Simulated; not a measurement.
## Cost against accuracy in the optics of AlP

Aim: to see which settings the spectrum of AlP depends on, and what each costs. The cell comes from an older database entry, whose edges can differ from later determinations, mostly by under a per cent.

Main program and level: unnamed code; DFT, PBE, plane-wave PAW, default files, scalar-relativistic, independent-particle optical response without local fields.

The database entry behind the starting cell differs from later determinations by our own check (0.1 to 0.3 % short, probably kX units), so it need not match the best structure at ambient conditions.

## Step 1: The starting structure

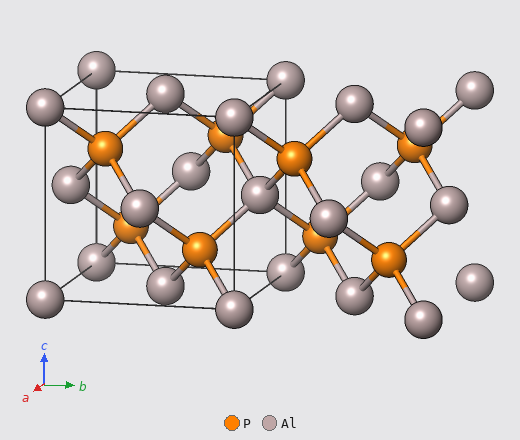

Start, viewed slightly off an axis; phosphorus orange, aluminium light grey. 1×2×1 cells are drawn. This picture shows the conventional cell, with its axes. Bonds to atoms that aren't drawn are left out. Some periodic images of atoms are drawn too.

## Step 2: Spectrum

The spectrum is a sum over vertical transitions between filled and empty bands at the fixed density, so many empty bands are needed.

input.yaml reads:

```yaml
crystal:
  lattice:
    - [0.0, 2.7255, 2.7255]
    - [2.7255, 0.0, 2.7255]
    - [2.7255, 2.7255, 0.0]
  atoms:
    - { symbol: P, position: [0.75, 0.75, 0.75] }
    - { symbol: Al, position: [0.0, 0.0, 0.0] }
kpoints:
  mp_grid: { grid: [7, 7, 7] }
scf:
  occupations: { method: fixed }
hamiltonian:
  xc: pbe
  pseudopotentials: { kind: paw }
output:
  optics:
    e_range: [0, 22]
    de: 0.05
    sigma: 0.15
    nscf_kmesh: { grid: [12, 12, 12] }
    bands: { spectra_wanted_up_to: 22 }
```

Run with:

```
$ dft run input.yaml --threads 4 --pin off --max-ram 8192MiB --backend cpu --events-out ev --progress --plain --runs-dir out
```

Numbers of over 12 decimals in the logs are rounded to 6 here.

What it wrote:

```text
[...]
Crystal: 2 atoms, lattice volume = 40.492 Å³
Basis set: ecut = 420 eV, 749 PW (Γ)
Bands: 8, of which v1, the nominal top of the filled ones, is band 4 counted from 1 (3 counted from 0)
[...]
Space group: F-43m (ITA 216), of the structure as read, at distance tolerance 3.4e-5 Å
k-points: 20 of 343 (time reversal used)
[...]
preconditioner: auto → none  [insulator: Δε(μ)=1.686 eV  Ē_g=9.996 eV  n_scr=8 (ndim 8)  ℏωp=16.5 eV  f_vac=0.000  ε∞_Penn≈3.7]
[...]
SCF 1 converged in 7 iterations: F = -1294.430770 eV  dr2 = 4.81e-12
[...]
SCF converged after 7 iterations
Free energy (F): -1294.430770 eV
[...]
Fermi energy:    5.093856 eV
[...]
(head of the table of spectra)
# eps_inf(xx yy zz) = 8.706118 8.706118 8.706118
# eps_inf_bands = all
# eps_inf_summed_bands(xx yy zz) = 8.698862 8.698862 8.698862
# eps_inf_completed(xx yy zz) = 8.706118 8.706118 8.706118
# k_sum = mesh_cells
# eps2_relative_error = 0.0007
# eps_inf_relative_error = 0.0037
# f_sum_n_eff(xx yy zz) = 7.071308 7.071308 7.071308 of n_electrons = 8.000000
# f_sum_n_eff_momentum_only(xx yy zz) = 8.387386 8.387386 8.387386
# n_bands = 24
# n_bands_set_by = photon_energy
# valid_up_to_ev = 27.599900
# evaluated_top_ev = 44.600000
# all_electron_strengths = true
# band_completion = completed
# lanczos_steps = 7
# wanted_up_to_ev = 22.000000
# change_inside_cells = 0.0002 (estimated)
```

It took 4.9 s on 4 threads of Arm Neoverse V1, shared host; peak memory 0.48 GiB; 18 s of CPU time.

This step gave:

- electronic dielectric constant ε∞, mean over x, y and z (by symmetry where fewer were run): 8.706
- absorption onset, first axis (α over 10⁴ cm⁻¹, or the direct gap if that lies higher): 3.379 eV
- main peak of Im epsilon, first axis: 4.525 eV
- centre of weight of the strongest loss peak in the window: 17.03 eV
- photocurrent from vertical transitions in a film 500 nm thick on a perfect mirror (two passes), AM1.5G, no front reflection, all carriers collected: 0.6376 mA/cm²
- least direct gap on the mesh: 3.350 eV
- bands summed: 24
- spectra valid up to: 27.60 eV
- program's estimate of the k-sum error in Im epsilon: 0.07 %
- electrons in the f-sum: 7.071

The Im ε, any direction has structure finer than the step of the table below, so its rows give means over 2 eV, whole bins alone (the curve runs from 0 to 22 eV). Peaks (eV: height): 4.5: 37.6, 5.5: 17.4.

Im ε, any direction against photon energy; means over each step:

| photon energy (eV) | Im ε, any direction |
| --- | --- |
| 2 | 0 |
| 4 | 15.6 |
| 6 | 10.6 |
| 8 | 3.26 |
| 10 | 1.28 |
| 12 | 0.512 |
| 14 | 0.279 |
| 16 | 0.201 |
| 18 | 0.105 |
| 20 | 0.0608 |

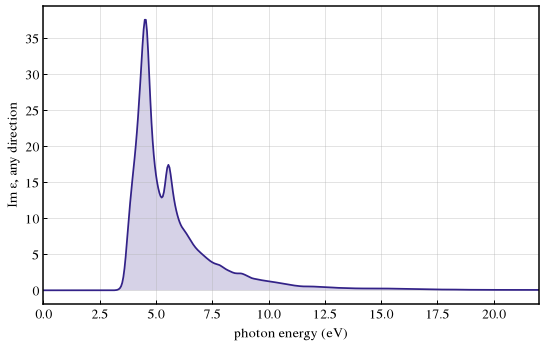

Im ε, any direction against photon energy.

## Step 3: Sum at the mesh points, 11×11×11

Without k·p interpolation the sum runs over the mesh points alone, as most programs do it; it is cheaper and noisier.

Edit input.yaml of step 2 so:

```diff
@@ -20,3 +20,4 @@
     sigma: 0.15
-    nscf_kmesh: { grid: [12, 12, 12] }
+    nscf_kmesh: { grid: [11, 11, 11] }
+    kdotp_interpolation: "off"
     bands: { spectra_wanted_up_to: 22 }
```

What it wrote:

```text
[...]
Crystal: 2 atoms, lattice volume = 40.492 Å³
Basis set: ecut = 420 eV, 749 PW (Γ)
Bands: 8, of which v1, the nominal top of the filled ones, is band 4 counted from 1 (3 counted from 0)
[...]
k-points: 20 of 343 (time reversal used)
[...]
SCF 1 converged in 7 iterations: F = -1294.430770 eV  dr2 = 4.81e-12
[...]
SCF converged after 7 iterations
Free energy (F): -1294.430770 eV
[...]
Fermi energy:    5.093856 eV
[...]
(head of the table of spectra)
# eps_inf(xx yy zz) = 8.730983 8.730983 8.730983
# eps_inf_bands = all
# eps_inf_summed_bands(xx yy zz) = 8.723722 8.723722 8.723722
# eps_inf_completed(xx yy zz) = 8.730983 8.730983 8.730983
# k_sum = mesh_points (output.optics.kdotp_interpolation: off)
# eps_inf_relative_error = 0.0047
# f_sum_n_eff(xx yy zz) = 7.075041 7.075041 7.075041 of n_electrons = 8.000000
# f_sum_n_eff_momentum_only(xx yy zz) = 8.391022 8.391022 8.391022
# n_bands = 24
# n_bands_set_by = photon_energy
# valid_up_to_ev = 27.547865
# evaluated_top_ev = 44.000000
# all_electron_strengths = true
# band_completion = completed
# lanczos_steps = 7
# wanted_up_to_ev = 22.000000
```

The job ended after 2.4 s (4 threads; peak memory 0.3 GiB; 8 s of CPU time).

Read-outs, printed or worked out from the files:

* electronic dielectric constant ε∞, mean over x, y and z (by symmetry where fewer were run): 8.731
* centre of weight of the strongest loss peak in the window: 17.14 eV
* spectra valid up to: 27.55 eV
* electrons in the f-sum: 7.075

The sum runs over mesh points 0.18 Å⁻¹ apart with no interpolation, so peaks are partly noise of the mesh and static values carry its error.

The Im ε has structure finer than the step of the table below, so its rows give means over 1 eV, whole bins alone (the curve runs from 0 to 22 eV). Peaks (eV: height): base run 4.5: 37.6, 5.5: 17.4; sum at the mesh points, 11×11×11 4.5: 33.7, 5.6: 22.1.

The runs together. Table of Im ε by photon energy; means over each step:

| photon energy (eV) | base run | sum at the mesh points, 11×11×11 |
| --- | --- | --- |
| 2 | 0 | 0 |
| 3 | 0.0864 | 0.243 |
| 4 | 17.6 | 17.9 |
| 5 | 20.6 | 20.4 |
| 6 | 11.1 | 11.2 |
| 7 | 5.25 | 4.93 |
| 8 | 3.13 | 3.39 |
| 9 | 2.02 | 1.95 |
| 10 | 1.25 | 1.26 |
| 11 | 0.744 | 0.666 |
| 12 | 0.506 | 0.527 |
| 13 | 0.367 | 0.325 |
| 14 | 0.266 | 0.318 |
| 15 | 0.251 | 0.216 |
| 16 | 0.199 | 0.199 |
| 17 | 0.145 | 0.164 |
| 18 | 0.106 | 0.0900 |
| 19 | 0.0730 | 0.0824 |
| 20 | 0.0591 | 0.0582 |
| 21 | 0.0549 | 0.0536 |

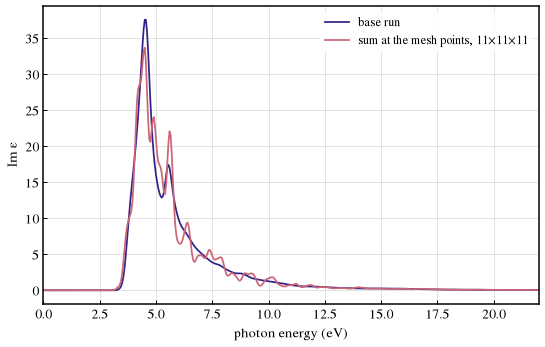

Im ε, plotted against photon energy.

ε∞ goes from 8.71 to 8.73, the least direct gap stays at 3.35 eV and the centre of weight of the strongest loss peak goes from 17.0 to 17.1 eV, in 49 % of the base run's time.

## Step 4: Norm-conserving files

Against step 2, at the same geometry, the potentials and the cutoff change.

Another family of potentials for the same physics.

This step: DFT, PBE, plane waves, norm-conserving files, scalar-relativistic, independent-particle optical response without local fields.

input.yaml, the sections that differ from step 3:

```yaml
hamiltonian:
  xc: pbe
  pseudopotentials: { kind: nc }
output:
  optics:
    e_range: [0, 22]
    de: 0.05
    sigma: 0.15
    nscf_kmesh: { grid: [12, 12, 12] }
    bands: { spectra_wanted_up_to: 22 }
# crystal, kpoints, scf: as in step 3
```

The cutoff isn't typed and follows the default for these files.

What it wrote:

```text
[...]
Crystal: 2 atoms, lattice volume = 40.492 Å³
Basis set: ecut = 598.650497 eV, 1363 PW (Γ)
Bands: 8, of which v1, the nominal top of the filled ones, is band 4 counted from 1 (3 counted from 0)
[...]
k-points: 20 of 343 (time reversal used)
[...]
SCF 1 converged in 6 iterations: F = -356.970935 eV  dr2 = 5.55e-8
[...]
SCF converged after 6 iterations
Free energy (F): -356.970935 eV
[...]
Fermi energy:    5.076517 eV
[...]
(head of the table of spectra)
# eps_inf(xx yy zz) = 8.714312 8.714312 8.714312
# eps_inf_bands = all
# eps_inf_summed_bands(xx yy zz) = 8.709367 8.709367 8.709367
# eps_inf_completed(xx yy zz) = 8.714312 8.714312 8.714312
# k_sum = mesh_cells
# eps2_relative_error = 0.0007
# eps_inf_relative_error = 0.0037
# f_sum_n_eff(xx yy zz) = 7.072303 7.072303 7.072303 of n_electrons = 8.000000
# f_sum_n_eff_momentum_only(xx yy zz) = 8.549107 8.549107 8.549107
# n_bands = 24
# n_bands_set_by = photon_energy
# valid_up_to_ev = 27.646543
# evaluated_top_ev = 44.600000
# band_completion = completed
# lanczos_steps = 7
# wanted_up_to_ev = 22.000000
# change_inside_cells = 0.0001 (estimated)
```

Run time: 5.5 s. Hardware: 4 threads; peak memory 0.46 GiB; 21 s of CPU time.

Numbers from this step:

- electronic dielectric constant ε∞, mean over x, y and z (by symmetry where fewer were run): 8.714
- absorption onset, first axis (α over 10⁴ cm⁻¹, or the direct gap if that lies higher): 3.362 eV
- main peak of Im epsilon, first axis: 4.523 eV
- centre of weight of the strongest loss peak in the window: 17.10 eV
- photocurrent from vertical transitions in a film 500 nm thick on a perfect mirror (two passes), AM1.5G, no front reflection, all carriers collected: 0.6820 mA/cm²
- least direct gap on the mesh: 3.326 eV
- spectra valid up to: 27.65 eV
- electrons in the f-sum: 7.072

The Im ε has structure finer than the step of the table below, so its rows give means over 1 eV, whole bins alone (the curve runs from 0 to 22 eV). Peaks (eV: height): base run 4.5: 37.6, 5.5: 17.4; norm-conserving files 4.5: 37.5, 5.5: 17.4.

The runs together. Im ε against photon energy; means over each step:

```csv
photon energy (eV),base run,norm-conserving files
2,0,0
3,0.0864,0.103
4,17.6,17.7
5,20.6,20.5
6,11.1,11.1
7,5.25,5.26
8,3.13,3.14
9,2.02,2.02
10,1.25,1.27
11,0.744,0.750
12,0.506,0.512
13,0.367,0.374
14,0.266,0.271
15,0.251,0.255
16,0.199,0.204
17,0.145,0.149
18,0.106,0.106
19,0.0730,0.0731
20,0.0591,0.0586
21,0.0549,0.0544
```

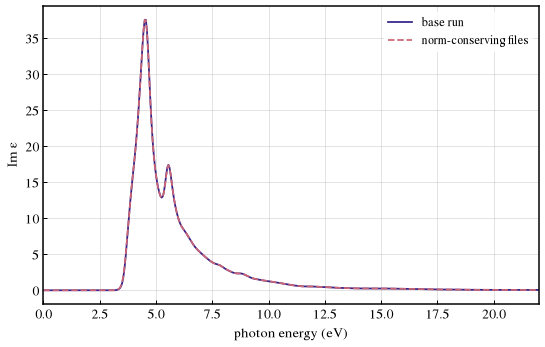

Im ε, plotted against photon energy.

ε∞ stays at 8.71, the least direct gap goes from 3.35 to 3.33 eV, the onset goes from 3.38 to 3.36 eV and the main peak stays at 4.52 eV, at about the same cost.

## Step 5: Runs side by side

Times are for 4 threads of Arm Neoverse V1, shared host. The runs compared:

```
no.                                                 run  electronic dielectric constant ε∞, mean over x, y and z (by symmetry where fewer were run)  least direct gap on the mesh (eV)  centre of weight of the strongest loss peak in the window (eV)   time  memory (GiB)
  1                                            spectrum                                                                                       8.706                              3.350                                                           17.03  4.9 s          0.48
  2  sum at the mesh points, 11×11×11 (k not converged)                                                                                       8.731                              3.350                                                           17.14  2.4 s           0.3
  3                               norm-conserving files                                                                                       8.714                              3.326                                                           17.10  5.5 s          0.46
```

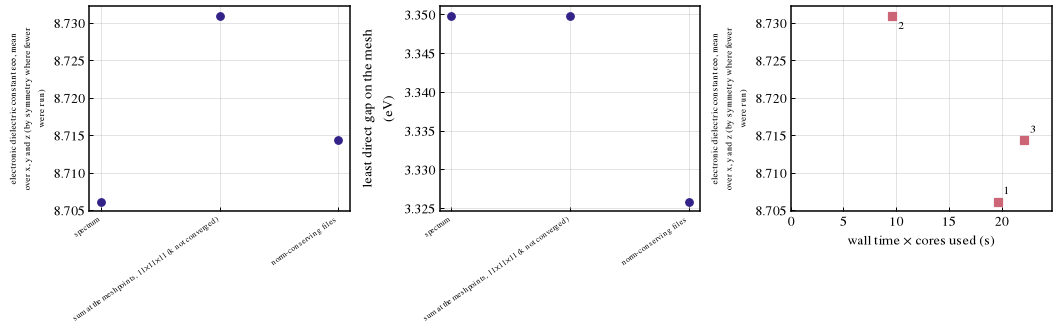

The series as plots; the last panel sets the first result against cost, with the runs numbered as in the table.

## Step 6: Summary of results

```
electronic dielectric constant ε∞, mean over x, y and z (by symmetry where fewer were run) (independent particles)                                  : 8.71
absorption onset, first axis (α over 10⁴ cm⁻¹, or the direct gap if that lies higher)                                                               : 3.38 eV
main peak of Im epsilon, first axis                                                                                                                 : 4.52 eV
centre of weight of the strongest loss peak in the window, first axis                                                                               : 17.0 eV
photocurrent from vertical transitions in a film 500 nm thick on a perfect mirror (two passes), AM1.5G, no front reflection, all carriers collected : 0.638 mA/cm²
```

In words: ε∞ changes by under 1 % in “sum at the mesh points, 11×11×11” and “norm-conserving files”. The absorption coefficient passes 10⁴ cm⁻¹ at 3.38 eV, in the ultraviolet, so the visible is passed. Excitons and phonon-assisted transitions are missing, and so are local fields; PBE gaps are as a rule too small, which pulls the onset down and ε∞ up. In the base run ε includes the program's bounded estimate of what the bands above those summed add.

[Logs are printed without paths, hosts, clocks, repeated set-up lines and the standing remarks that a program may print on its own settings, such as how far it seeks lower states.]

[Hosts, paths, dates, database ids (printed as entryN), source tags and the programs' standing remarks are cut or masked in the printed files.]
